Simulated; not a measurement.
# Bands by layer and vacuum level of trilayer ScCl, part 2 of 4

Aim: the bands that angle-resolved photoemission would see on trilayer ScCl, and the vacuum level.

DFT, PBEsol, plane-wave PAW, default files, scalar-relativistic.

So far. Step 2 (The crystal that the slab is cut from): Forces of up to 0.42 eV/Å remain, so this geometry is not at rest at this level. At -1.6 GPa the cell is away from the equilibrium volume of this level: left free, it would shrink.

**3. Relaxing the atoms**

System of this step: ScCl. The cell holds 12 atoms: 6 Cl and 6 Sc. Cell: a = 3.473 Å, b = 3.473 Å, c = 38.608 Å, α = 90.0°, β = 90.0°, γ = 120.0°. It derives from ScCl. How the cell was made: sheets cut from a layered crystal; 3 sheets. Regions: L1, 1 atom (1 Cl); L2, 1 atom (1 Sc); L3, 1 atom (1 Sc); mid, 2 atoms (2 Sc); rest, 7 atoms (5 Cl and 2 Sc). Vacuum lies along c.

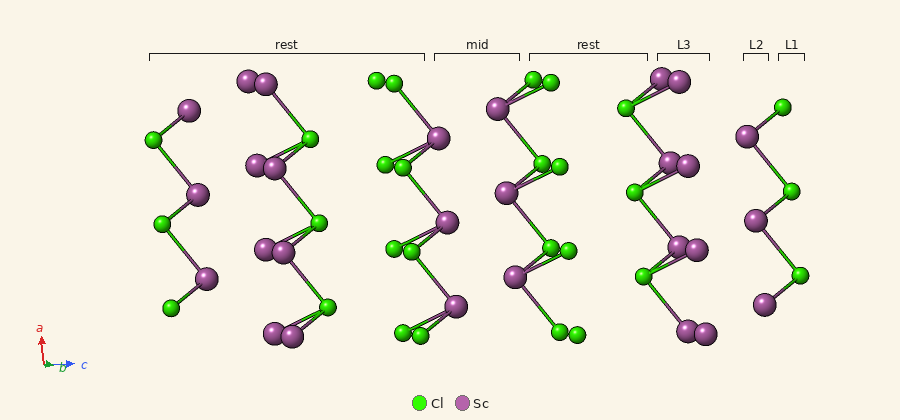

The cell of this step (chlorine green, scandium purple). Bonds to atoms that aren't drawn are left out. 3×1×1 cells are drawn. Some periodic images of atoms are drawn too.

Levels and vacuum steps follow bond lengths, so the atoms are relaxed first. A dispersion term is on, which sets the spacing of the sheets.

input.yaml reads:

```yaml
crystal:
  lattice:
    - [3.473, 0.0, 0.0]
    - [-1.7365, 3.007706227, 0.0]
    - [0.0, 0.0, 38.6080786666]
  atoms:
    - { symbol: Cl, position: [0.666666667, 0.333333333, 0.805740139] }
    - { symbol: Sc, position: [0.333333333, 0.666666667, 0.763146834] }
    - { symbol: Sc, position: [0.0, 0.0, 0.698069245] }
    - { symbol: Cl, position: [0.666666667, 0.333333333, 0.65547594] }
    - { symbol: Cl, position: [0.0, 0.0, 0.575132099] }
    - { symbol: Sc, position: [0.666666667, 0.333333333, 0.532538794] }
    - { symbol: Sc, position: [0.333333333, 0.666666667, 0.467461206] }
    - { symbol: Cl, position: [0.0, 0.0, 0.424867901] }
    - { symbol: Cl, position: [0.333333333, 0.666666667, 0.34452406] }
    - { symbol: Sc, position: [0.0, 0.0, 0.301930755] }
    - { symbol: Sc, position: [0.666666667, 0.333333333, 0.236853166] }
    - { symbol: Cl, position: [0.333333333, 0.666666667, 0.194259861] }
kpoints:
  mp_grid: { grid: [6, 6, 1] }
scf:
  occupations: { method: fermi_dirac, width: 0.02 }
  n_extra_bands: 11
hamiltonian:
  xc: pbesol
  pseudopotentials: { kind: paw }
  dispersion: d3bj
output:
  forces: true
  write_potential: true
  volumetric_format: []
relax:
  f_tol: 0.03
  max_steps: 45
  cell: { fix: [c, alpha, beta] }
```

The run is started by

```bash
$ dft run input.yaml --threads 4 --pin off --max-ram 12288MiB --backend cpu --events-out ev --progress --plain --runs-dir out
```

Numbers of over 12 decimals in the logs are rounded to 6 here.

What it wrote:

```text
[...]
Crystal: 12 atoms, lattice volume = 403.291 Å³
Basis set: ecut = 420 eV, 7851 PW (Γ), exchange–correlation on 48×48×540 points (8 copies of the dense FFT grid, shifted against one another)
Bands: 65, of which v1, the nominal top of the filled ones, is band 54 counted from 1 (53 counted from 0)
Symmetry: 12 space group operations
[...]
k-points: 7 of 36
[...]
SCF iter   1: F=—  HF=-19053.101000 eV  |F-HF|=—  |Δ(HF+E_count)|=         —  Δρ=5.43e-3  dr2=3.06e0  ethr=1.77e-3  ⟨swp⟩=7.0  Hψ=1769  notcnv=0
[...]
SCF iter  14: F=-19053.078789 eV  HF=-19053.078789 eV  |F-HF|=8.52e-8  |Δ(HF+E_count)|=   1.30e-7  Δρ=1.48e-6  dr2=1.15e-8  ethr=9.26e-11  ⟨swp⟩=8.1  Hψ=2862  notcnv=0
SCF 1 converged in 14 iterations: F = -19053.078789 eV  dr2 = 1.15e-8
[...]
relax step   1: F+E_penalty+E_count = -19053.07878883 eV  Δ(F+E_penalty+E_count) = +0.000e0 eV  max|allowed force component| = 4.516e-1 eV/Å  Δτ_max = 0.0000 Å  P = -2.357 GPa  Ω = 403.291 Å³  fix = [c, alpha, beta]  reactions: c -2.446 GPa  (14 SCF iters, dr2 threshold 1.00e-7 eV, accepted)
Crystal: 12 atoms, lattice volume = 373.599 Å³
Basis set: ecut = 420 eV, 7413 PW (Γ), exchange–correlation on 48×48×540 points (8 copies of the dense FFT grid, shifted against one another)
[...]
SCF iter   1: F=—  HF=-19053.426801 eV  |F-HF|=—  |Δ(HF+E_count)|=         —  Δρ=1.74e-2  dr2=3.86e1  ethr=3.10e-3  ⟨swp⟩=7.6  Hψ=1629  notcnv=0
[...]
SCF iter  16: F=-19053.197401 eV  HF=-19053.197401 eV  |F-HF|=2.60e-7  |Δ(HF+E_count)|=   9.06e-7  Δρ=7.06e-6  dr2=2.70e-7  ethr=1.11e-9  ⟨swp⟩=10.9  Hψ=3420  notcnv=0
SCF 2 converged in 16 iterations: F = -19053.197401 eV  dr2 = 2.70e-7
[...]
relax step   2: F+E_penalty+E_count = -19053.19740109 eV  Δ(F+E_penalty+E_count) = -1.186e-1 eV  max|allowed force component| = 4.106e-1 eV/Å  Δτ_max = 0.1941 Å  P = +1.082 GPa  Ω = 373.599 Å³  energy of the carried Pulay correction = +9.015e-4 eV  fix = [c, alpha, beta]  reactions: c +0.905 GPa  (16 SCF iters, dr2 threshold 1.20e-6 eV, accepted)
Crystal: 12 atoms, lattice volume = 379.469 Å³
Basis set: ecut = 420 eV, 7485 PW (Γ), exchange–correlation on 48×48×540 points (8 copies of the dense FFT grid, shifted against one another)
SCF iter   1: F=—  HF=-19053.459441 eV  |F-HF|=—  |Δ(HF+E_count)|=         —  Δρ=1.42e-2  dr2=3.26e1  ethr=3.10e-3  ⟨swp⟩=7.6  Hψ=1481  notcnv=0
[...]
SCF iter  17: F=-19053.255930 eV  HF=-19053.255931 eV  |F-HF|=8.22e-7  |Δ(HF+E_count)|=   4.02e-7  Δρ=9.09e-6  dr2=1.20e-6  ethr=1.11e-9  ⟨swp⟩=9.1  Hψ=3422  notcnv=0
SCF 3 converged in 17 iterations: F = -19053.255930 eV  dr2 = 1.20e-6
relax step   3: F+E_penalty+E_count = -19053.25593048 eV  Δ(F+E_penalty+E_count) = -5.853e-2 eV  max|allowed force component| = 3.002e-1 eV/Å  Δτ_max = 0.1930 Å  P = -0.082 GPa  Ω = 379.469 Å³  energy of the carried Pulay correction = +7.179e-4 eV  fix = [c, alpha, beta]  reactions: c -0.948 GPa  (17 SCF iters, dr2 threshold 1.20e-6 eV, accepted)
[...]
relax step   4: F+E_penalty+E_count = -19053.29697752 eV  Δ(F+E_penalty+E_count) = -4.105e-2 eV  max|allowed force component| = 3.402e-2 eV/Å  Δτ_max = 0.1120 Å  P = +0.025 GPa  Ω = 385.069 Å³  energy of the carried Pulay correction = +5.452e-4 eV  fix = [c, alpha, beta]  reactions: c -0.155 GPa  (11 SCF iters, dr2 threshold 1.20e-6 eV, accepted)
[...]
relax step   5: F+E_penalty+E_count = -19053.29813907 eV  Δ(F+E_penalty+E_count) = -1.162e-3 eV  max|allowed force component| = 4.044e-2 eV/Å  Δτ_max = 0.0452 Å  P = +0.009 GPa  Ω = 388.070 Å³  energy of the carried Pulay correction = +4.537e-4 eV  fix = [c, alpha, beta]  reactions: c +0.024 GPa  (12 SCF iters, dr2 threshold 7.23e-8 eV, accepted)
[...]
relax step   6: F+E_penalty+E_count = -19053.29910072 eV  Δ(F+E_penalty+E_count) = -9.616e-4 eV  max|allowed force component| = 4.637e-3 eV/Å  Δτ_max = 0.0219 Å  P = -0.013 GPa  Ω = 387.217 Å³  energy of the carried Pulay correction = +4.796e-4 eV  fix = [c, alpha, beta]  reactions: c -0.047 GPa  (10 SCF iters, dr2 threshold 1.02e-7 eV, accepted)
[...]
SCF iter   1: F=—  HF=-19053.298813 eV  |F-HF|=—  |Δ(HF+E_count)|=         —  Δρ=2.70e-5  dr2=5.04e-7  ethr=1.04e-6  ⟨swp⟩=4.6  Hψ=3082  notcnv=0
eigensolver tolerance schedule: the retry pair's looser diagonalisation over-reported the residual by 2228.26 of it (diagonalisation noise at 2.96 of the residual, at the tolerance the schedule requests for it); recorded, not acted on — ethr = c·dr2/N_el stays at c = 1.0e-1
[...]
SCF iter   2: F=—  HF=-19053.298593 eV  |F-HF|=—  |Δ(HF+E_count)|=   2.20e-4  Δρ=4.78e-6  dr2=7.98e-8  ethr=4.66e-10  ⟨swp⟩=3.7  Hψ=1110  notcnv=0
[...]
SCF iter   8: F=-19053.298593 eV  HF=-19053.298593 eV  |F-HF|=2.26e-10  |Δ(HF+E_count)|=    0.00e0  Δρ=6.14e-8  dr2=7.89e-11  ethr=1.00e-12  ⟨swp⟩=4.7  Hψ=1838  notcnv=0
SCF 7 converged in 8 iterations: F = -19053.298593 eV  dr2 = 7.89e-11
relax step   7: F+E_penalty+E_count = -19053.29859319 eV  Δ(F+E_penalty+E_count) = +5.075e-4 eV  max|allowed force component| = 4.512e-3 eV/Å  Δτ_max = 0.0000 Å  P = -0.012 GPa  Ω = 387.217 Å³  fix = [c, alpha, beta]  reactions: c -0.046 GPa  stress off target by 4.81e-3 GPa on what of the cell is left free  SCF on the basis re-selected at this cell (its energy is not comparable with the rows above)  (8 SCF iters)
basis re-selected at this cell: Δ(F+E_penalty+E_count) = +5.075e-4 eV, ΔP = +0.001 GPa vs the last step (what re-selecting the basis moved, of the pressure what is left beyond the Pulay correction that the steps carried, after the strain that the cell walked since its last selection, with what the two solves' SCF thresholds leave and, on support functions, any second-order correction that the steps lacked; it is no m [...]
SCF converged after 8 iterations
Free energy (F): -19053.298593 eV
[...]
Internal energy: -19053.245665 eV  (E = F + TS)
E sigma→0 (E₀):  -19053.272129 eV
Entropy (-TS):   -0.052929 eV (-4.411 meV/atom)
Fermi energy:    4.029199 eV
[...]
--- Forces (eV/Å), atoms counted from 1 ---
  atom   1  Cl     0.00000000    -0.00000000    -0.00334405
  atom   2  Sc    -0.00000000     0.00000000    -0.00021412
  atom   3  Sc     0.00000000    -0.00000000    -0.00160772
  atom   4  Cl     0.00000000     0.00000000     0.00331867
  atom   5  Cl     0.00000000    -0.00000000    -0.00451152
  atom   6  Sc     0.00000000     0.00000000     0.00092028
  atom   7  Sc     0.00000000    -0.00000000    -0.00092028
  atom   8  Cl    -0.00000000     0.00000000     0.00451152
  atom   9  Cl     0.00000000    -0.00000000    -0.00331867
  atom  10  Sc     0.00000000     0.00000000     0.00160772
  atom  11  Sc     0.00000000    -0.00000000     0.00021412
  atom  12  Cl    -0.00000000     0.00000000     0.00334405
  max |Σ_I F_I| component: 9.25e-18 eV/Å
--- Stress (GPa, compression-positive) ---
        0.004811       0.000000       0.000000
        0.000000       0.004811      -0.000000
        0.000000      -0.000000      -0.045842
  P = ⅓ Tr σ = -0.0121 GPa (-0.121 kbar)
--- Band table (eV; the first three rows and the last of 7) ---
  k-point 0: bands = [... 50 lower, 2.3323, 4.0005, 4.1340, 4.2849, 5.5403, 5.5403, 5.5552, 5.5552, ... 7 higher]
  k-point 1: bands = [... 50 lower, 2.4629, 4.0758, 4.0904, 4.1074, 4.9930, 5.0112, 5.0258, 5.6470, ... 7 higher]
  k-point 2: bands = [... 50 lower, 2.8812, 3.8808, 3.9348, 3.9844, 4.2694, 4.2982, 4.3248, 5.2052, ... 7 higher]
  k-point 6: bands = [... 50 lower, 3.6520, 3.9860, 3.9860, 3.9885, 3.9885, 3.9945, 3.9948, 6.1841, ... 7 higher]
--- Relaxed structure (6 steps of the walk, 6 accepted, 1 SCFs on fresh bases) ---
  F+E_penalty+E_count = -19053.29859319 eV   max|allowed force component| = 4.512e-3 eV/Å   (the final SCF, on the basis selected at the relaxed cell)
  cell:  # Å, volume = 387.2168 Å³
    - [3.403084, 0.0, 0]
    - [-1.701542, 2.947157, 0]
    - [0, 0, 38.6080786666]
  atoms:
    - { symbol: Cl, position: [0.666667, 0.333333, 0.795719] }
    - { symbol: Sc, position: [0.333333, 0.666667, 0.754078] }
    - { symbol: Sc, position: [0, 0, 0.689110] }
    - { symbol: Cl, position: [0.666667, 0.333333, 0.647811] }
    - { symbol: Cl, position: [0, 0, 0.573799] }
    - { symbol: Sc, position: [0.666667, 0.333333, 0.532456] }
    - { symbol: Sc, position: [0.333333, 0.666667, 0.467544] }
    - { symbol: Cl, position: [0, 0, 0.426201] }
    - { symbol: Cl, position: [0.333333, 0.666667, 0.352189] }
    - { symbol: Sc, position: [0, 0, 0.310890] }
    - { symbol: Sc, position: [0.666667, 0.333333, 0.245922] }
    - { symbol: Cl, position: [0.333333, 0.666667, 0.204281] }
```

Wall time 20 s (4 threads of Intel Xeon Platinum 8375C at 2.90GHz (Ice Lake), shared host); peak memory 1.3 GiB; 75 s of CPU time.

The steps of the relaxation:

```tsv
step	energy less that of the first step (eV)	largest force component (eV/Å)	pressure (GPa)	volume (Å³)
1	0.0000	0.4516	-2.36	403.29
2	-0.1186	0.4106	1.08	373.60
3	-0.1771	0.3002	-0.08	379.47
4	-0.2182	0.0340	0.03	385.07
5	-0.2193	0.0404	0.01	388.07
6	-0.2203	0.0046	-0.01	387.22
7*	-0.2198	0.0045	-0.01	387.22
```

Relaxation steps marked * repeat the geometry before them on a plane-wave basis chosen anew for their cell, so energy and pressure can jump there.

The run keeps the 12 symmetry operations that it works with, so distortions that break them were not tested.

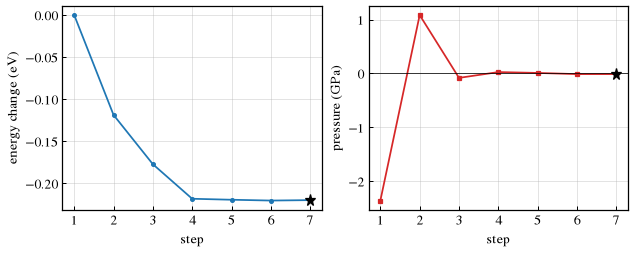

Energy and pressure along the relaxation. Stars mark steps on a basis chosen anew.

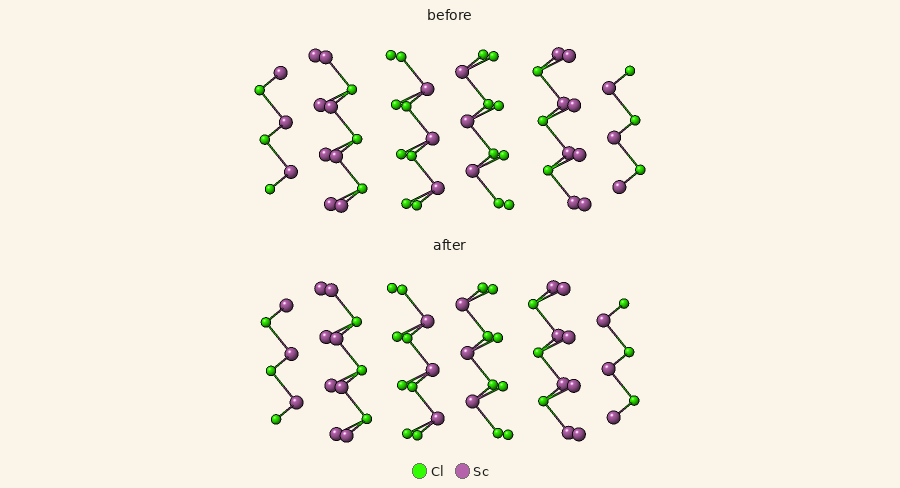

Before and after, at one scale. Bonds to atoms that aren't drawn are left out.

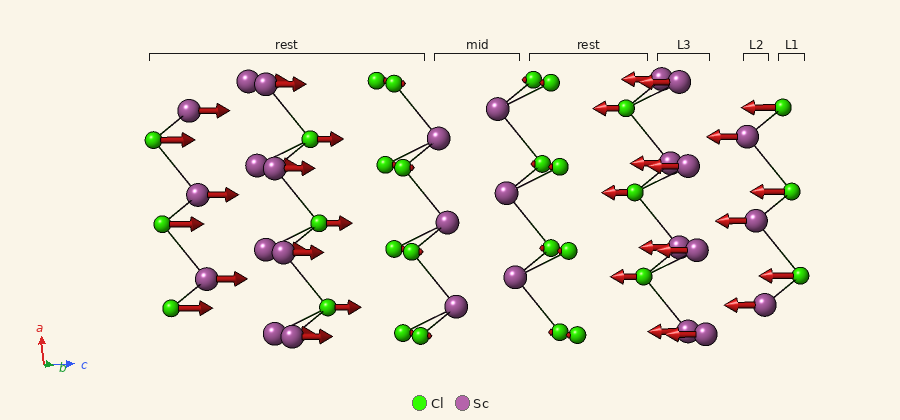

Displacements in the relaxation, exaggerated, measured against the changing cell; the longest in the cell stands for 0.39 Å. Bonds to atoms that aren't drawn are left out. 3×1×1 cells are drawn. Some periodic images of atoms are drawn too.

```tsv
cell as run	before	after	change
a (Å)	3.473	3.403	-2.0 %
b (Å)	3.473	3.403	-2.0 %
```

The atoms that moved most (Å, along periodic axes as changes of fractional coordinates times the final cell, across vacuum about the mean position):

```tsv
atom	dx	dy	dz	length
Cl1	0.000	0.000	-0.387	0.387
Cl12	0.000	0.000	0.387	0.387
Sc11	0.000	0.000	0.350	0.350
Sc2	0.000	0.000	-0.350	0.350
Sc10	0.000	0.000	0.346	0.346
Sc3	0.000	0.000	-0.346	0.346
Cl4	0.000	0.000	-0.296	0.296
Cl9	0.000	0.000	0.296	0.296
```

This step gave:

* free energy: -19053.2986 eV
* energy at zero smearing: -19053.2721 eV
* smearing term TS: 0.05293 eV
* Fermi energy: 4.029 eV
* pressure: -0.01207 GPa
* work function, upper face: 4.537 eV
* work function, lower face: 4.537 eV

The relaxation ends with a largest force component of 0.0045 eV/Å.

[end of part 2 of 4]

[Logs are printed without paths, hosts, clocks, repeated set-up lines and the standing remarks that a program may print on its own settings, such as how far it seeks lower states.]

[Hosts, paths, dates, database ids (printed as entryN), source tags and the programs' standing remarks are cut or masked in the printed files.]

[Maps of the electrostatic potential energy from the program leave out the sawtooth potential of an applied field or a dipole correction, so their vacuum need not be flat; work functions include it.]
